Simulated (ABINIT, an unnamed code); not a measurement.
# PbS (Galena): G0W0 on several meshes in ABINIT

Wanted: mesh dependence and cost of G0W0 for PbS (Galena).

Main program and level: ABINIT 10.8.3; PBE and many-body steps on it, plane waves.

The database entry behind the starting cell differs from later determinations by our own check (about 0.1 % short), so it need not match the best structure at ambient conditions.

### 1. Set-up

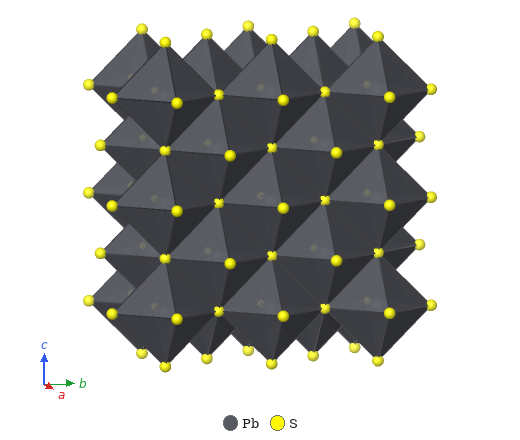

The starting structure, seen slightly off an axis (lead dark grey, sulfur yellow). 1×2×2 cells are drawn. This picture shows the conventional cell, with its axes. Some periodic images of atoms are drawn too.

The cell and positions come from the Crystallography Open Database and are kept as given unless a step says otherwise. Spin-orbit coupling is left out unless a step names it.

### 2. Empty states on the mesh, 6×6×6 mesh, 357 bands

This step: ABINIT 10.8.3; DFT, PBE, plane waves, norm-conserving pseudopotentials.

The sums over transitions need many empty states on a uniform mesh; this step solves for them.

run.abi reads:

```
acell 3*1.0 Angstrom
rprim 
  0.000000000000 2.965750000000 2.965750000000
  2.965750000000 -0.000000000000 2.965750000000
  2.965750000000 2.965750000000 0.000000000000
ntypat 2
znucl 82 16
natom 2
typat 1 2
xred 
  0.000000000000 0.000000000000 0.000000000000
  0.500000000000 0.500000000000 0.500000000000
pp_dirpath "pseudos"
pseudos "Pb.upf, S.upf"
ecut 32
ngkpt 6 6 6
nshiftk 1
shiftk 0 0 0
kptopt 1
chksymbreak 0
irdden 1
istwfk *1
nband 357
prtvol 0
optdriver 6
gwr_task "HDIAGO"
paral_kgb 0
occopt 1
indata_prefix "in"
outdata_prefix "out"
tmpdata_prefix "tmp"
```

Started as:

```sh
OMP_NUM_THREADS=1 mpirun -n 8 abinit run.abi > log
```

Log:

```text
.Version 10.8.3 of ABINIT. v10.8.2 released Aug 2026.

 Symmetries : space group Fm -3 m (#225); Bravais cF (face-center cubic)
[... echo of the input left out ...]
== DATASET  1 ==================================================================
-   mpi_nproc: 8, omp_nthreads: 1 (-1 if OMP is not activated)

--- !DatasetInfo
iteration_state: {dtset: 1, }
dimensions: {natom: 2, nkpt: 16, mband: 357, nsppol: 1, nspinor: 1, nspden: 1, mpw: 3071, }
cutoff_energies: {ecut:  32.0, pawecutdg:  -1.0, }
[...]
Direct band gap semiconductor
 Fundamental gap:     0.362 (eV)
   VBM:     7.111 (eV) at k: [ 5.0000E-01,  0.0000E+00,  0.0000E+00]
   CBM:     7.473 (eV) at k: [ 5.0000E-01,  0.0000E+00,  0.0000E+00]
 Direct gap:         0.362 (eV) at k: [ 5.0000E-01,  0.0000E+00,  0.0000E+00]

== END DATASET(S) ==============================================================
================================================================================

 -outvars: echo values of variables after computation  --------
           etotal      0.0000000000E+00
            nband         357
             nkpt          16
          spgroup         225
 [... the other variables as echoed above ...]

 Calculation completed.
```

It took 58 s on 8 MPI ranks of Arm Neoverse V1, shared host; peak memory 4.5 GiB; 7.7 min of CPU time.

Numbers from this step:

```
gap                                                           : 0.3621 eV
k of the valence top                                          : 0.5, 0, 0
k of the conduction bottom                                    : 0.5, 0, 0
least direct gap                                              : 0.3621 eV
k points computed                                             : 16
lowest point of the top converged band, above the valence top : 187.0895 eV
```

On this mesh the gap is 0.362 eV.

The density comes from a self-consistent run that is not shown.

### 3. Screening, 6×6×6 mesh, 150 bands, screening to 176.9 eV

The RPA dielectric matrix is built and inverted for each q.

This step: RPA screening on PBE, plane waves, norm-conserving pseudopotentials.

Changes to run.abi since step 2:

```diff
@@ -20,10 +20,11 @@
 chksymbreak 0
-irdden 1
 istwfk *1
-nband 357
-prtvol 0
-optdriver 6
-gwr_task "HDIAGO"
-paral_kgb 0
 occopt 1
+irdwfk 1
+optdriver 3
+nband 150
+ecuteps 6.5
+inclvkb 2
+awtr 1
+symchi 1
 indata_prefix "in"
```

Log:

```text
.Version 10.8.3 of ABINIT. v10.8.2 released Aug 2026.

 Symmetries : space group Fm -3 m (#225); Bravais cF (face-center cubic)
[... echo of the input left out ...]
== DATASET  1 ==================================================================
-   mpi_nproc: 8, omp_nthreads: 1 (-1 if OMP is not activated)

--- !DatasetInfo
iteration_state: {dtset: 1, }
dimensions: {natom: 2, nkpt: 16, mband: 150, nsppol: 1, nspinor: 1, nspden: 1, mpw: 3071, }
cutoff_energies: {ecut:  32.0, pawecutdg:  -1.0, }
electrons: {nelect:   2.80000000E+01, charge:   0.00000000E+00, occopt:   1.00000000E+00, tsmear:   1.00000000E-02, }

 SCREENING: Calculation of the susceptibility and dielectric matrices

 Based on a program developped by R.W. Godby, V. Olevano, G. Onida, and L. Reining.
 Incorporated in ABINIT by V. Olevano, G.-M. Rignanese, and M. Torrent.
.Using double precision arithmetic ; gwpc =  8

[... cell and pseudopotentials left out ...]
--------------------------------------------------------------------------------

 ==== K-mesh for the wavefunctions ====
 Number of points in the irreducible wedge :    16
[... list of points left out ...]
 Together with 48 symmetry operations and time-reversal symmetry
 yields   216 points in the full Brillouin Zone.

 ==== Q-mesh for the screening function ====
 Number of points in the irreducible wedge :    16
[... list of points left out ...]
 Together with 48 symmetry operations and time-reversal symmetry
 yields   216 points in the full Brillouin Zone.

 setmesh: FFT mesh size selected  =    30x   30x   30
          total number of points  =        27000

 vcoul_init : cutoff-mode = AUXILIARY_FUNCTION
 q-points for optical limit:   1
     1)      0.000010    0.000020    0.000030

- screening: taking advantage of time-reversal symmetry
- Maximum band index for partially occupied states nbvw = 14
- Remaining bands to be divided among processors   nbcw = 136
- Number of bands treated by each node ~17

 Number of electrons calculated from density =   28.0000; Expected =   28.0000
 average of density, n =  0.079529
 r_s =    1.4425
 omega_plasma =   27.2032 [eV]

 calculating chi0 at frequencies [eV] :
  1    0.000000E+00    0.000000E+00
  2    0.000000E+00    2.720317E+01

--------------------------------------------------------------------------------
  q-point number  1        q = ( 0.000000, 0.000000, 0.000000) [r.l.u.]
--------------------------------------------------------------------------------
[... chi0 elements left out ...]
 For q-point:  0.000010 0.000020 0.000030
  dielectric constant =  31.0695
  dielectric constant without local fields =  33.1164

  Average fulfillment of the sum rule on Im[epsilon] for q-point    1 :     80.24  [%]
[... wings left out ...]
  q-point number  2        q = ( 0.166667, 0.000000, 0.000000) [r.l.u.]
--------------------------------------------------------------------------------
[... chi0 elements left out ...]
  Average fulfillment of the sum rule on Im[epsilon] for q-point    2 :     93.25  [%]

 [... 14 further q-points ...]
```

Wall time 3.7 min (8 MPI ranks); peak memory 2.8 GiB; 30 min of CPU time.

Numbers from this step:

```yaml
eps_infinity_with_local_fields_on_this_mesh_along_the_program_s_q_direction: 31.07
the_same_without_local_fields: 33.12
plasma_frequency: 27.20 eV
plane_waves_in_the_screening_matrix: 283
```

Local fields lower ε∞ by 6 %.

### 4. 6×6×6

The self-energy is evaluated for the states that the input lists, and the levels follow from it, in one-shot runs by the linearised quasiparticle equation.

This step: G0W0 on PBE, plane waves, norm-conserving pseudopotentials.

Changes to run.abi since step 3:

```diff
@@ -23,8 +23,17 @@
 irdwfk 1
-optdriver 3
+optdriver 4
 nband 150
+gwcalctyp 0
+ecutsigx 32
+symsigma 1
+nkptgw 2
+kptgw 
+  0.5000000000 0.0000000000 0.0000000000
+  0.0000000000 0.0000000000 0.0000000000
+bdgw 
+  12 17
+  12 17
 ecuteps 6.5
-inclvkb 2
-awtr 1
-symchi 1
+irdscr 1
+ppmodel 1
 indata_prefix "in"
```

Log:

```text
.Version 10.8.3 of ABINIT. v10.8.2 released Aug 2026.

 Symmetries : space group Fm -3 m (#225); Bravais cF (face-center cubic)
[... echo of the input left out ...]
== DATASET  1 ==================================================================
-   mpi_nproc: 8, omp_nthreads: 1 (-1 if OMP is not activated)

--- !DatasetInfo
iteration_state: {dtset: 1, }
dimensions: {natom: 2, nkpt: 16, mband: 150, nsppol: 1, nspinor: 1, nspden: 1, mpw: 3071, }
cutoff_energies: {ecut:  32.0, pawecutdg:  -1.0, }
electrons: {nelect:   2.80000000E+01, charge:   0.00000000E+00, occopt:   1.00000000E+00, tsmear:   1.00000000E-02, }

 SIGMA: Calculation of the GW corrections

 Based on a program developped by R.W. Godby, V. Olevano, G. Onida, and L. Reining.
 Incorporated in ABINIT by V. Olevano, G.-M. Rignanese, and M. Torrent.
.Using double precision arithmetic ; gwpc =  8

[... cell and pseudopotentials left out ...]
--------------------------------------------------------------------------------

 ==== K-mesh for the wavefunctions ====
 Number of points in the irreducible wedge :    16
[... list of points left out ...]
 Together with 48 symmetry operations and time-reversal symmetry
 yields   216 points in the full Brillouin Zone.

 ==== Q-mesh for screening function ====
 Number of points in the irreducible wedge :    16
[... list of points left out ...]
 Together with 48 symmetry operations and time-reversal symmetry
 yields   216 points in the full Brillouin Zone.

 vcoul_init : cutoff-mode = AUXILIARY_FUNCTION
 q-points for optical limit:   1
     1)      0.000010    0.000020    0.000030
 setmesh: FFT mesh size selected  =    45x   45x   45
          total number of points  =        91125

 Number of electrons calculated from density =   28.0000; Expected =   28.0000
 average of density, n =  0.079529
 r_s =    1.4425
 omega_plasma =   27.2032 [eV]

 === KS Band Gaps ===
  >>>> For spin  1
   Minimum direct gap =   0.3621 [eV], located at k-point      :   0.5000  0.0000  0.0000
   Fundamental gap    =   0.3621 [eV], Top of valence bands at :   0.5000  0.0000  0.0000
                                       Bottom of conduction at :   0.5000  0.0000  0.0000
 SIGMA fundamental parameters:
 PLASMON POLE MODEL  1
 number of plane-waves for SigmaX                 3071
 number of plane-waves for SigmaC and W            283
 number of plane-waves for wavefunctions          3071
 number of bands                                   150
 number of independent spin polarizations            1
 number of spinorial components                      1
 number of k-points in IBZ                          16
 number of q-points in IBZ                          16
 number of symmetry operations                      48
 number of k-points in BZ                          216
 number of q-points in BZ                          216
 number of frequencies for dSigma/dE                 9
 frequency step for dSigma/dE [eV]                0.25
 number of omega for Sigma on real axis              0
 max omega for Sigma on real axis  [eV]           0.00
 zcut for avoiding poles [eV]                     0.10

 EPSILON^-1 parameters (SCR file):
 dimension of the eps^-1 matrix on file            283
 dimension of the eps^-1 matrix used               283
 number of plane-waves for wavefunctions          3071
 number of bands                                   150
 number of q-points in IBZ                          16
 number of frequencies                               2
 number of real frequencies                          1
 number of imag frequencies                          1

 matrix elements of self-energy operator (all in [eV])

 Perturbative Calculation

--- !SelfEnergy_ee
iteration_state: {dtset: 1, }
kpoint     : [   0.500,    0.000,    0.000, ]
spin       : 1
KS_gap     :    0.362
QP_gap     :    0.648
Delta_QP_KS:    0.285
data: !SigmaeeData |
     Band     E0 <VxcDFT>   SigX SigC(E0)      Z dSigC/dE  Sig(E)    E-E0       E
       12   5.324 -13.031 -15.876   1.959   0.767  -0.303 -13.711  -0.680   4.644
       13   5.324 -13.031 -15.876   1.959   0.767  -0.303 -13.711  -0.680   4.644
       14   7.111 -13.946 -15.143   0.631   0.784  -0.275 -14.390  -0.443   6.668
       15   7.473  -9.983  -6.763  -3.416   0.808  -0.237 -10.141  -0.158   7.315
       16   9.069 -10.964  -7.342  -3.594   0.808  -0.238 -10.941   0.023   9.092
       17   9.069 -10.964  -7.342  -3.594   0.808  -0.238 -10.941   0.023   9.092

--- !SelfEnergy_ee
iteration_state: {dtset: 1, }
kpoint     : [   0.000,    0.000,    0.000, ]
spin       : 1
KS_gap     :    7.387
QP_gap     :    8.244
Delta_QP_KS:    0.858
data: !SigmaeeData |
     Band     E0 <VxcDFT>   SigX SigC(E0)      Z dSigC/dE  Sig(E)    E-E0       E
[...]
15  12.321 -12.027  -7.000  -4.803   0.785  -0.274 -11.851   0.176  12.497
       16  12.321 -12.027  -7.000  -4.803   0.785  -0.274 -11.851   0.176  12.497
       17  12.321 -12.027  -7.000  -4.803   0.785  -0.274 -11.851   0.176  12.497

== END DATASET(S) ==============================================================
================================================================================

 -outvars: echo values of variables after computation  --------
           etotal      0.0000000000E+00
            nband         150
             nkpt          16
          spgroup         225
 [... the other variables as echoed above ...]

 Calculation completed.
```

Wall time 26 s (8 MPI ranks); peak memory 2.7 GiB; 3.4 min of CPU time.

Numbers from this step:

| Quantity | Value |
| --- | --- |
| G0W0 gap on the points computed | 0.6470 eV |
| starting gap on the mesh | 0.3621 eV |
| k of the valence top | 0.5, 0, 0 |
| k of the conduction bottom | 0.5, 0, 0 |
| Z at the valence top | 0.784 |
| Z at the conduction bottom | 0.808 |
| least direct G0W0 gap on the computed points | 0.6470 eV |

The gap on the mesh goes from 0.36 eV to 0.65 eV, a correction of +0.28 eV.

### 5. Empty states on the mesh, 4×4×4 mesh, 158 bands

This step: DFT, PBE, plane waves, norm-conserving pseudopotentials.

Changes to run.abi since step 4:

```diff
@@ -15,3 +15,3 @@
 ecut 32
-ngkpt 6 6 6
+ngkpt 4 4 4
 nshiftk 1
@@ -20,20 +20,10 @@
 chksymbreak 0
+irdden 1
 istwfk *1
+nband 158
+prtvol 0
+optdriver 6
+gwr_task "HDIAGO"
+paral_kgb 0
 occopt 1
-irdwfk 1
-optdriver 4
-nband 150
-gwcalctyp 0
-ecutsigx 32
-symsigma 1
-nkptgw 2
-kptgw 
-  0.5000000000 0.0000000000 0.0000000000
-  0.0000000000 0.0000000000 0.0000000000
-bdgw 
-  12 17
-  12 17
-ecuteps 6.5
-irdscr 1
-ppmodel 1
 indata_prefix "in"
```

Log:

```text
[banner, memory and clock lines left out]
.Version 10.8.3 of ABINIT. v10.8.2 released Aug 2026.

 Symmetries : space group Fm -3 m (#225); Bravais cF (face-center cubic)
[... echo of the input left out ...]
== DATASET  1 ==================================================================
-   mpi_nproc: 8, omp_nthreads: 1 (-1 if OMP is not activated)

--- !DatasetInfo
iteration_state: {dtset: 1, }
dimensions: {natom: 2, nkpt: 8, mband: 158, nsppol: 1, nspinor: 1, nspden: 1, mpw: 3071, }
cutoff_energies: {ecut:  32.0, pawecutdg:  -1.0, }
[...]
Integrated=    2.8000E+01

 === KS gaps after direct diagonalization ===
 Direct band gap semiconductor
 Fundamental gap:     0.362 (eV)
   VBM:     7.111 (eV) at k: [ 5.0000E-01,  0.0000E+00,  0.0000E+00]
   CBM:     7.473 (eV) at k: [ 5.0000E-01,  0.0000E+00,  0.0000E+00]
 Direct gap:         0.362 (eV) at k: [ 5.0000E-01,  0.0000E+00,  0.0000E+00]

== END DATASET(S) ==============================================================

 -outvars: echo values of variables after computation  --------
           etotal      0.0000000000E+00
            nband         158
             nkpt           8
          spgroup         225
 [... the other variables as echoed above ...]

 Calculation completed.
```

It took 29 s on 8 MPI ranks; peak memory 4.5 GiB.

This step gave:

```
gap                                                           : 0.3621 eV
k of the valence top                                          : 0.5, 0, 0
k of the conduction bottom                                    : 0.5, 0, 0
least direct gap                                              : 0.3621 eV
k points computed                                             : 8
lowest point of the top converged band, above the valence top : 97.3208 eV
```

On this mesh the gap is 0.362 eV.

### 6. Screening, 4×4×4 mesh, 150 bands, screening to 176.9 eV

This step: RPA screening on PBE, plane waves, norm-conserving pseudopotentials.

Changes to run.abi since step 5:

```diff
@@ -20,10 +20,11 @@
 chksymbreak 0
-irdden 1
 istwfk *1
-nband 158
-prtvol 0
-optdriver 6
-gwr_task "HDIAGO"
-paral_kgb 0
 occopt 1
+irdwfk 1
+optdriver 3
+nband 150
+ecuteps 6.5
+inclvkb 2
+awtr 1
+symchi 1
 indata_prefix "in"
```

Log:

```text
.Version 10.8.3 of ABINIT. v10.8.2 released Aug 2026.

 Symmetries : space group Fm -3 m (#225); Bravais cF (face-center cubic)
[... echo of the input left out ...]
== DATASET  1 ==================================================================
-   mpi_nproc: 8, omp_nthreads: 1 (-1 if OMP is not activated)

--- !DatasetInfo
iteration_state: {dtset: 1, }
dimensions: {natom: 2, nkpt: 8, mband: 150, nsppol: 1, nspinor: 1, nspden: 1, mpw: 3071, }
cutoff_energies: {ecut:  32.0, pawecutdg:  -1.0, }
electrons: {nelect:   2.80000000E+01, charge:   0.00000000E+00, occopt:   1.00000000E+00, tsmear:   1.00000000E-02, }

 SCREENING: Calculation of the susceptibility and dielectric matrices

 Based on a program developped by R.W. Godby, V. Olevano, G. Onida, and L. Reining.
 Incorporated in ABINIT by V. Olevano, G.-M. Rignanese, and M. Torrent.
.Using double precision arithmetic ; gwpc =  8

[... cell and pseudopotentials left out ...]
--------------------------------------------------------------------------------

 ==== K-mesh for the wavefunctions ====
 Number of points in the irreducible wedge :     8
[... list of points left out ...]
 Together with 48 symmetry operations and time-reversal symmetry
 yields    64 points in the full Brillouin Zone.

 ==== Q-mesh for the screening function ====
 Number of points in the irreducible wedge :     8
[... list of points left out ...]
 Together with 48 symmetry operations and time-reversal symmetry
 yields    64 points in the full Brillouin Zone.

 setmesh: FFT mesh size selected  =    30x   30x   30
          total number of points  =        27000

 vcoul_init : cutoff-mode = AUXILIARY_FUNCTION
 q-points for optical limit:   1
     1)      0.000010    0.000020    0.000030

- screening: taking advantage of time-reversal symmetry
- Maximum band index for partially occupied states nbvw = 14
- Remaining bands to be divided among processors   nbcw = 136
- Number of bands treated by each node ~17

 Number of electrons calculated from density =   28.0000; Expected =   28.0000
 average of density, n =  0.079529
 r_s =    1.4425
 omega_plasma =   27.2032 [eV]

 calculating chi0 at frequencies [eV] :
  1    0.000000E+00    0.000000E+00
  2    0.000000E+00    2.720317E+01

--------------------------------------------------------------------------------
  q-point number  1        q = ( 0.000000, 0.000000, 0.000000) [r.l.u.]
--------------------------------------------------------------------------------
[... chi0 elements left out ...]
 For q-point:  0.000010 0.000020 0.000030
  dielectric constant =  71.2224
  dielectric constant without local fields =  77.8863

  Average fulfillment of the sum rule on Im[epsilon] for q-point    1 :     80.35  [%]
[... wings left out ...]
  q-point number  2        q = ( 0.250000, 0.000000, 0.000000) [r.l.u.]
--------------------------------------------------------------------------------
[... chi0 elements left out ...]
  Average fulfillment of the sum rule on Im[epsilon] for q-point    2 :     90.55  [%]

 [... 6 further q-points ...]
```

Elapsed: 33 s, on 8 MPI ranks; peak memory 1.7 GiB; 4.3 min of CPU time.

This step gave:

* ε∞ with local fields, on this mesh, along the program's q direction: 71.22
* the same without local fields: 77.89
* plasma frequency: 27.20 eV
* plane waves in the screening matrix: 283

(Part 1 of 2 ends here.)

[Paths, hosts, dates, memory and timing lines, banners, echoed tables and standing remarks are left out of the program output.]

[Logs are printed without paths, hosts, clocks, repeated set-up lines and the standing remarks that a program may print on its own settings, such as how far it seeks lower states.]

[Runs of the session that timed out or met a known fault of the program may be left out.]

[Hosts, paths, dates, database ids (printed as entryN), source tags and the programs' standing remarks are cut or masked in the printed files.]

[G0W0 gaps are taken among the corrected bands and points alone; a level outside them can change the order at an edge.]

[Where the unnamed code stands beside ABINIT at settings called matched, ABINIT's density can come from a denser mesh and the files from another edition; pairs whose starting gaps differed by over 0.03 eV were left out, so agreement reads better than it is.]
